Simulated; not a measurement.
# The vacancy V_Ti in TiO2 (Pbcn) at charge −4

How does the lattice of TiO2 (Pbcn) respond to V_Ti at charge −4, and which states lie at the filling edge? The model is a cell of 96 host atoms with 1 Ti taken out.

Method: plane-wave PAW DFT, r2SCAN; relaxation and single points of a defect supercell at fixed charge in a uniform background.

**1. The structure**

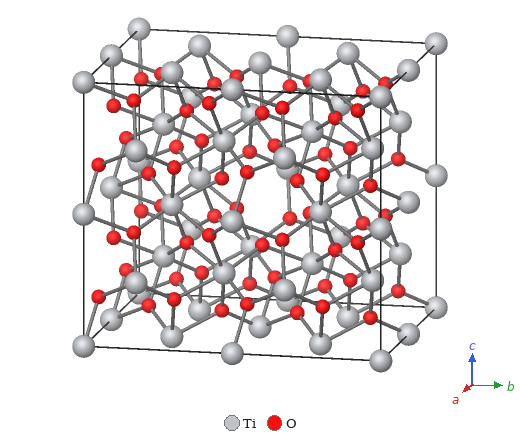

Start, viewed slightly off an axis; titanium light grey, oxygen red. Bonds to atoms that aren't drawn are left out. Some periodic images of atoms are drawn too.

The cell holds 95 atoms: 31 Ti and 64 O. Its edges and angles: a = 9.092 Å, b = 11.028 Å, c = 9.789 Å, α = 90.0°, β = 90.0°, γ = 90.0°. It derives from TiO2 (space group Pbcn). Nearest the centre at fractional (0.500, 0.412, 0.625): O67 at 1.87 Å, O17 at 1.87 Å, O19 at 1.95 Å, O54 at 1.95 Å, O47 at 2.10 Å, O93 at 2.10 Å, Ti87 at 3.12 Å, Ti75 at 3.12 Å. The cell carries charge −4.

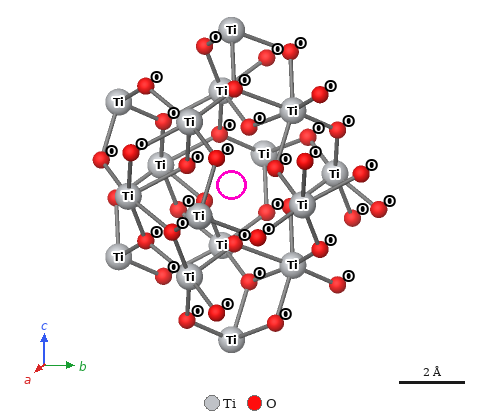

The atoms within 5 Å of the centre. A ring marks the centre wherever it is empty.

Known beforehand: the electronic dielectric constant, (8.12, 6.56, 7.66), and the static one, (96.87, 32.60, 88.34), computed on the host (DFPT, PBEsol, on the r2SCAN cell), and a cell off the functional's own equilibrium shifts the ionic part.

The cell's shortest repeat is 9.1 Å.

**2. Relaxing the atoms, r2SCAN**

Each atom starts 0.05 Å or so off its site in a random direction: a symmetric start keeps its symmetry, and would miss off-centre moves and Jahn–Teller distortions. Forces are taken at one point at (¼, ¼, ¼). The cell holds 4 electrons more than the neutral one, with a uniform background that keeps it neutral on the whole.

The input, qm4.relax/input.yaml:

```yaml
crystal:
  lattice:
    - [9.09218302, 0.0, 0.0]
    - [0.0, 11.02768453, 0.0]
    - [0.0, 0.0, 9.78927108]
  atoms:
    - { symbol: Ti, position: [0.25, 0.33790859, 0.375] }
    - { symbol: Ti, position: [0.0, 0.41209141, 0.125] }
[... 2 atom lines left out ...]
    - { symbol: O, position: [0.36443559, 0.30908112, 0.04041709] }
    - { symbol: O, position: [0.11443559, 0.44091888, 0.45958291] }
    - { symbol: O, position: [0.38556441, 0.44091888, 0.29041709] }
[... 1 atom line left out ...]
    - { symbol: O, position: [0.36443559, 0.19091888, 0.29041709] }
[... 2 atom lines left out ...]
    - { symbol: O, position: [0.13556441, 0.19091888, 0.45958291] }
    - { symbol: Ti, position: [0.25, 0.33790859, 0.875] }
    - { symbol: Ti, position: [0.0, 0.41209141, 0.625] }
    - { symbol: Ti, position: [0.25, 0.16209141, 0.625] }
[... 1 atom line left out ...]
    - { symbol: O, position: [0.36443559, 0.30908112, 0.54041709] }
[... 1 atom line left out ...]
    - { symbol: O, position: [0.38556441, 0.44091888, 0.79041709] }
    - { symbol: O, position: [0.13556441, 0.30908112, 0.70958291] }
    - { symbol: O, position: [0.36443559, 0.19091888, 0.79041709] }
[... 1 atom line left out ...]
    - { symbol: O, position: [0.38556441, 0.05908112, 0.54041709] }
[... 9 atom lines left out ...]
    - { symbol: O, position: [0.36443559, 0.69091888, 0.29041709] }
[... 1 atom line left out ...]
    - { symbol: O, position: [0.38556441, 0.55908112, 0.04041709] }
[... 3 atom lines left out ...]
    - { symbol: Ti, position: [0.25, 0.66209141, 0.625] }
[... 1 atom line left out ...]
    - { symbol: O, position: [0.36443559, 0.80908112, 0.54041709] }
[... 3 atom lines left out ...]
    - { symbol: O, position: [0.36443559, 0.69091888, 0.79041709] }
    - { symbol: O, position: [0.11443559, 0.55908112, 0.70958291] }
    - { symbol: O, position: [0.38556441, 0.55908112, 0.54041709] }
[... 1 atom line left out ...]
    - { symbol: Ti, position: [0.75, 0.33790859, 0.375] }
[... 2 atom lines left out ...]
    - { symbol: Ti, position: [0.5, 0.08790859, 0.375] }
[... 1 atom line left out ...]
    - { symbol: O, position: [0.61443559, 0.44091888, 0.45958291] }
[... 1 atom line left out ...]
    - { symbol: O, position: [0.63556441, 0.30908112, 0.20958291] }
[... 3 atom lines left out ...]
    - { symbol: O, position: [0.63556441, 0.19091888, 0.45958291] }
    - { symbol: Ti, position: [0.75, 0.33790859, 0.875] }
    - { symbol: Ti, position: [0.75, 0.16209141, 0.625] }
    - { symbol: Ti, position: [0.5, 0.08790859, 0.875] }
    - { symbol: O, position: [0.86443559, 0.30908112, 0.54041709] }
    - { symbol: O, position: [0.61443559, 0.44091888, 0.95958291] }
    - { symbol: O, position: [0.88556441, 0.44091888, 0.79041709] }
    - { symbol: O, position: [0.63556441, 0.30908112, 0.70958291] }
    - { symbol: O, position: [0.86443559, 0.19091888, 0.79041709] }
    - { symbol: O, position: [0.61443559, 0.05908112, 0.70958291] }
[... 1 atom line left out ...]
    - { symbol: O, position: [0.63556441, 0.19091888, 0.95958291] }
[... 3 atom lines left out ...]
    - { symbol: Ti, position: [0.5, 0.58790859, 0.375] }
[... 5 atom lines left out ...]
    - { symbol: O, position: [0.61443559, 0.55908112, 0.20958291] }
[... 1 atom line left out ...]
    - { symbol: O, position: [0.63556441, 0.69091888, 0.45958291] }
[... 2 atom lines left out ...]
    - { symbol: Ti, position: [0.75, 0.66209141, 0.625] }
    - { symbol: Ti, position: [0.5, 0.58790859, 0.875] }
[... 3 atom lines left out ...]
    - { symbol: O, position: [0.63556441, 0.80908112, 0.70958291] }
[... 1 atom line left out ...]
    - { symbol: O, position: [0.61443559, 0.55908112, 0.70958291] }
    - { symbol: O, position: [0.88556441, 0.55908112, 0.54041709] }
    - { symbol: O, position: [0.63556441, 0.69091888, 0.95958291] }
  host:
    repeats: [2, 2, 2]
    atoms:
      - { symbol: Ti, position: [0.5, 0.67581718, 0.75] }
      - { symbol: Ti, position: [0.0, 0.82418282, 0.25] }
      # ... 10 more atoms of the perfect host
total_charge: -4
basis:
  ecutwfc: 500
  xc_grid: 2
hamiltonian:
  xc: r2scan
  pseudopotentials: { kind: paw, paw: { folder: soft_1 } }
kpoints:
  mp_grid: { grid: [1, 1, 1], shift: [0.25, 0.25, 0.25] }
scf:
  occupations: { method: fixed }
  max_iter: 80
output:
  forces: true
  charged_corrections:
    epsilon: [8.12, 6.56, 7.66]
    static_epsilon: [96.87, 32.6, 88.34]
    defect_position: [0.5, 0.412091, 0.625]
relax:
  f_tol: 0.02
  max_steps: 80
  random_displacement: { amplitude: 0.05, seed: 2902 }
checkpoint:
  write: "../qm4.relax.run"
  compress: false
  write_wavefunctions: true
  write_every: 100000
```

Started as:

```sh
> dft run input.yaml --threads 32 --pin off --max-ram 56524MiB --backend cuda --events-out ev --progress --plain --runs-dir out --max-vram 78GiB
```

Numbers of over 12 decimals in the logs are rounded to 6 here.

What it wrote:

```text
[... repeated set-up lines and file paths are left out, and long positions are rounded to six places ...]
Engine: dft, aarch64-unknown-linux-gnu
Pseudopotentials: kind: paw
Pseudopotential: Ti, paw, valence charge 12, recommended cutoff 500 eV (meta_gga), soft_1/Ti.paw
Pseudopotential: O, paw, valence charge 6, recommended cutoff 500 eV (meta_gga), soft_1/O.paw
Functional definition: r2SCAN
  parameter k0 = 0.174
  parameter k1 = 0.065
  parameter a1 = 4.9479
  exchange = r2scan_x(k0 = k0, k1 = k1, a1 = a1)
  correlation = r2scan_c
[...]
Crystal: 95 atoms, lattice volume = 981.528 Å³
Basis set: ecut = 500 eV, 24899 PW (Γ), exchange–correlation on 144×162×144 points (8 copies of the dense FFT grid, shifted against one another)
Bands: 475, of which v1, the nominal top of the filled ones, is band 380 counted from 1 (379 counted from 0)
Symmetry: 1 space group operations
k-points: 1
Non-local potential: Ti, projectors of the file, l = 0: 3, l = 1: 2, l = 2: 3, l = 3: 1
Non-local potential: O, projectors of the file, l = 0: 2, l = 1: 2, l = 2: 1
PAW form: soft (Blöchl's): semilocal exchange-correlation on the pseudo side does not see the compensation charge
PAW frozen core: Ti, regenerated for the run's functional (the file was generated under x = pbe(κ = 0.804, μ = 0.219515), c = pbe(β = 0.066725))
PAW frozen core: O, regenerated for the run's functional (the file was generated under x = pbe(κ = 0.804, μ = 0.219515), c = pbe(β = 0.066725))
PAW one-centre angular grid: Ti, 590 points (default); XC on 160 Gauss nodes
PAW one-centre angular grid: O, 302 points (default); XC on 160 Gauss nodes
Initial density: superposition of atomic densities (chi_scale 0.1, normalization cell, long waves kept (reshape's long-wave potential 0.49 eV rms))
Initial wavefunctions: pseudopotential atomic-orbital guess
[...]
Functional: x = r2scan, c = r2scan; τ floored in thin density (d = 2e-4 eV/Å³)
SCF iter   1: F=—  HF=-114117.761666 eV  |F-HF|=—  |Δ(HF+E_count)|=         —  Δρ=7.85e-2  dr2=6.08e1  dr2_τ=1.06e1  ethr=3.10e-3  ⟨swp⟩=3.0  Hψ=1292  notcnv=0  defer=86
preconditioner: auto → Resta (q_TF=auto, 2.614 Å⁻¹)  ε∞=7.1  [insulator: Δε(μ)=1.163 eV  Ē_g=10.847 eV  n_scr=282 (ndim 8)  ℏωp=26.8 eV  f_vac=0.000  ε∞_Penn≈7.1]
SCF iter   2: F=—  HF=-114119.479629 eV  |F-HF|=—  |Δ(HF+E_count)|=    1.72e0  Δρ=4.10e-2  dr2=9.71e0  dr2_τ=2.38e0  ethr=3.10e-3  ⟨swp⟩=2.0  Hψ=771  notcnv=0  defer=87
[...]
SCF iter  12: F=-114121.312210 eV  HF=-114121.312211 eV  |F-HF|=1.82e-7  |Δ(HF+E_count)|=   1.54e-6  Δρ=1.56e-5  dr2=2.00e-6  dr2_τ=2.16e-7  ethr=1.32e-9  ⟨swp⟩=4.0  Hψ=1163  notcnv=0
SCF 1 converged in 12 iterations: F = -114121.312210 eV  dr2 = 2.00e-6
  greatest PAW one-centre occupation: 1.000 electrons in one spin orbital (limit 2), on the Ti atom at site 48 (counted from 0), in its partial waves of l = 1
relax step   1: F+E_penalty+E_count = -114121.31221044 eV  Δ(F+E_penalty+E_count) = +0.000e0 eV  max|allowed force component| = 4.892e0 eV/Å  Δτ_max = 0.0000 Å  (12 SCF iters, dr2 threshold 1.00e-5 eV, accepted)
[... the SCF cycles and remarks between the steps are left out from here to the last step ...]
relax step   2: F+E_penalty+E_count = -114126.38935105 eV  Δ(F+E_penalty+E_count) = -5.077e0 eV  max|allowed force component| = 2.010e0 eV/Å  Δτ_max = 0.1936 Å  (8 SCF iters, dr2 threshold 1.00e-4 eV, accepted)
relax step   3: F+E_penalty+E_count = -114127.30575710 eV  Δ(F+E_penalty+E_count) = -9.164e-1 eV  max|allowed force component| = 1.040e0 eV/Å  Δτ_max = 0.1190 Å  (7 SCF iters, dr2 threshold 1.00e-4 eV, accepted)
relax step   4: F+E_penalty+E_count = -114127.24762442 eV  Δ(F+E_penalty+E_count) = +5.813e-2 eV  max|allowed force component| = 7.424e-1 eV/Å  Δτ_max = 0.2000 Å  (7 SCF iters, dr2 threshold 1.00e-4 eV, rejected (line search))
relax step   5: F+E_penalty+E_count = -114127.54160380 eV  Δ(F+E_penalty+E_count) = -2.358e-1 eV  max|allowed force component| = 1.375e-1 eV/Å  Δτ_max = 0.0830 Å  (11 SCF iters, accepted)
relax step   6: F+E_penalty+E_count = -114127.55847437 eV  Δ(F+E_penalty+E_count) = -1.687e-2 eV  max|allowed force component| = 4.455e-2 eV/Å  Δτ_max = 0.0250 Å  (7 SCF iters, dr2 threshold 1.18e-6 eV, accepted)
[...]
SCF 7 converged in 7 iterations: F = -114127.560022 eV  dr2 = 4.40e-8
relax step   7: F+E_penalty+E_count = -114127.56002210 eV  Δ(F+E_penalty+E_count) = -1.548e-3 eV  max|allowed force component| = 1.141e-2 eV/Å  Δτ_max = 0.0078 Å  (7 SCF iters, accepted)
[...]
SCF 8 converged in 2 iterations: F = -114127.560022 eV  dr2 = 1.46e-8
[...]
SCF converged after 2 iterations
[...]
- { symbol: Ti, position: [0.000260, 0.918295, 0.624802] }
    - { symbol: Ti, position: [0.248581, 0.663301, 0.624964] }
    - { symbol: Ti, position: [0.001130, 0.587004, 0.878413] }
    - { symbol: O, position: [0.363737, 0.812218, 0.540616] }
    - { symbol: O, position: [0.115649, 0.938703, 0.959672] }
    - { symbol: O, position: [0.385479, 0.940799, 0.791100] }
    - { symbol: O, position: [0.135514, 0.811654, 0.709443] }
    - { symbol: O, position: [0.364265, 0.692929, 0.789635] }
    - { symbol: O, position: [0.113186, 0.560078, 0.709941] }
    - { symbol: O, position: [0.376658, 0.568708, 0.535429] }
    - { symbol: O, position: [0.136682, 0.690564, 0.959358] }
    - { symbol: Ti, position: [0.746747, 0.339088, 0.376980] }
    - { symbol: Ti, position: [0.500228, 0.414331, 0.124984] }
    - { symbol: Ti, position: [0.755014, 0.163189, 0.123392] }
    - { symbol: Ti, position: [0.501962, 0.088002, 0.373557] }
    - { symbol: O, position: [0.865209, 0.306883, 0.042461] }
    - { symbol: O, position: [0.625018, 0.447710, 0.443613] }
    - { symbol: O, position: [0.888057, 0.440451, 0.289427] }
    - { symbol: O, position: [0.635203, 0.309723, 0.208099] }
    - { symbol: O, position: [0.865184, 0.187873, 0.288747] }
    - { symbol: O, position: [0.614965, 0.059302, 0.209345] }
    - { symbol: O, position: [0.885878, 0.057857, 0.040993] }
    - { symbol: O, position: [0.635914, 0.191122, 0.458118] }
    - { symbol: Ti, position: [0.746834, 0.336268, 0.868777] }
    - { symbol: Ti, position: [0.741218, 0.173464, 0.632449] }
    - { symbol: Ti, position: [0.498670, 0.087991, 0.876117] }
    - { symbol: O, position: [0.866135, 0.310103, 0.540375] }
    - { symbol: O, position: [0.614464, 0.440529, 0.959361] }
    - { symbol: O, position: [0.886069, 0.441377, 0.789653] }
    - { symbol: O, position: [0.645876, 0.300302, 0.715985] }
    - { symbol: O, position: [0.868814, 0.188970, 0.792996] }
    - { symbol: O, position: [0.613180, 0.058054, 0.709870] }
    - { symbol: O, position: [0.886477, 0.059503, 0.540935] }
    - { symbol: O, position: [0.634926, 0.189058, 0.961011] }
    - { symbol: Ti, position: [0.750383, 0.834413, 0.376007] }
    - { symbol: Ti, position: [0.500179, 0.913493, 0.124792] }
    - { symbol: Ti, position: [0.742042, 0.661290, 0.120988] }
    - { symbol: Ti, position: [0.502212, 0.575263, 0.390179] }
    - { symbol: O, position: [0.865377, 0.810195, 0.040408] }
    - { symbol: O, position: [0.614839, 0.940760, 0.458428] }
    - { symbol: O, position: [0.884643, 0.938763, 0.289936] }
    - { symbol: O, position: [0.635293, 0.810053, 0.208712] }
    - { symbol: O, position: [0.863706, 0.690619, 0.290491] }
    - { symbol: O, position: [0.612931, 0.561522, 0.205639] }
    - { symbol: O, position: [0.885003, 0.558852, 0.040230] }
    - { symbol: O, position: [0.636094, 0.692867, 0.460303] }
    - { symbol: Ti, position: [0.749368, 0.834254, 0.876290] }
    - { symbol: Ti, position: [0.500390, 0.914156, 0.624803] }
    - { symbol: Ti, position: [0.751859, 0.663197, 0.624800] }
    - { symbol: Ti, position: [0.498168, 0.575081, 0.859620] }
    - { symbol: O, position: [0.865016, 0.811730, 0.540112] }
    - { symbol: O, position: [0.614408, 0.940817, 0.959446] }
    - { symbol: O, position: [0.885974, 0.939914, 0.791450] }
    - { symbol: O, position: [0.636917, 0.812220, 0.708982] }
    - { symbol: O, position: [0.868256, 0.692833, 0.791377] }
    - { symbol: O, position: [0.623797, 0.568693, 0.714365] }
    - { symbol: O, position: [0.887495, 0.560160, 0.539841] }
    - { symbol: O, position: [0.636463, 0.691542, 0.958539] }
```

It took 8.1 s on 1 × NVIDIA GB200 with 32 threads of Arm Neoverse V2, shared host; peak memory 2 GiB.

Step by step:

| step | energy less that of the first step (eV) | largest force component (eV/Å) |
| --- | --- | --- |
| 1 | 0.0000 | 4.8918 |
| 2 | -5.0771 | 2.0105 |
| 3 | -5.9935 | 1.0402 |
| 4 | -5.9354 | 0.7424 |
| 5 | -6.2294 | 0.1375 |
| 6 | -6.2463 | 0.0446 |
| 7 | -6.2478 | 0.0114 |

Relaxation step 4 was tried and not accepted.

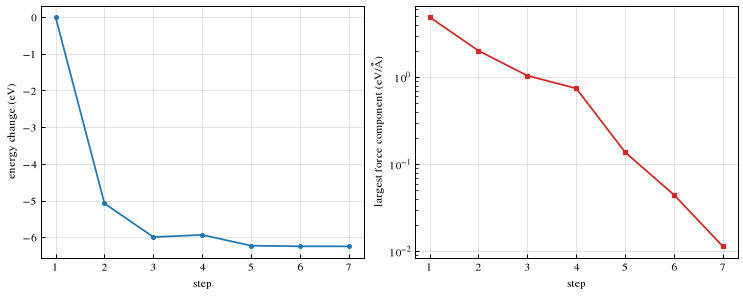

Energy and largest force along the relaxation.

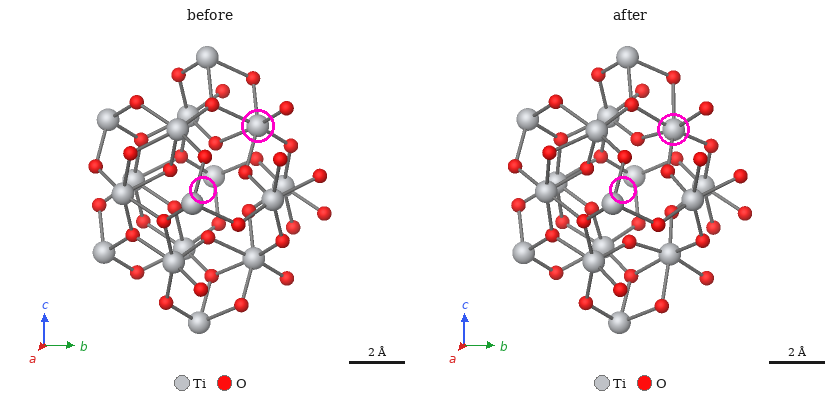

Before and after: the atoms that start within 5 Å of the centre. Ti87, which moves most, is ringed if it is among them. A ring with no atom in it marks the empty centre.

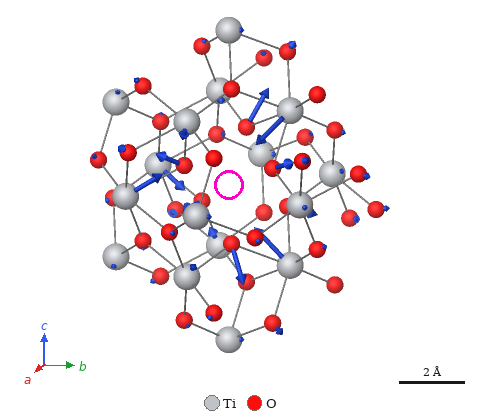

Displacements in the relaxation from the typed sites near the centre, exaggerated, the mean shift taken out; the longest in the cell stands for 0.21 Å. A ring marks the centre wherever it is empty.

The atoms that moved most (Å, from the sites as typed, ahead of the random displacement, the mean shift of all atoms taken out):

| atom | dx | dy | dz | length |
| --- | --- | --- | --- | --- |
| Ti87 | -0.019 | -0.143 | -0.149 | 0.207 |
| Ti75 | 0.018 | -0.141 | 0.150 | 0.207 |
| O54 | 0.094 | 0.074 | -0.155 | 0.195 |
| O19 | -0.096 | 0.074 | 0.152 | 0.195 |
| Ti62 | -0.082 | 0.124 | 0.074 | 0.166 |
| Ti15 | 0.082 | 0.122 | -0.073 | 0.164 |
| O17 | -0.092 | -0.098 | -0.064 | 0.149 |
| O67 | 0.092 | -0.098 | 0.064 | 0.149 |

The largest force component ends at 0.0114 eV/Å, within the tolerance of 0.02 eV/Å. The energy fell by 6.25 eV, counted from the randomly displaced start.

Neighbours of the ideal centre at the end:

| atom | distance (Å) |
| --- | --- |
| O17 | 2.017 |
| O67 | 2.018 |
| O19 | 2.139 |
| O54 | 2.145 |
| O47 | 2.238 |
| O93 | 2.239 |
| Ti87 | 2.917 |
| Ti75 | 2.919 |

[end of part 1 of 2]

[Logs are printed without paths, hosts, clocks, repeated set-up lines and the standing remarks that a program may print on its own settings, such as how far it seeks lower states.]

[Hosts, paths, dates, database ids (printed as entryN), source tags and the programs' standing remarks are cut or masked in the printed files.]

[A defect's name tells the site on which it was built; relaxed atoms can leave that site.]

[For some hosts the program warned that the k-mesh of the response run may be too coarse for force constants and the static dielectric constant; such warnings are not shown here.]
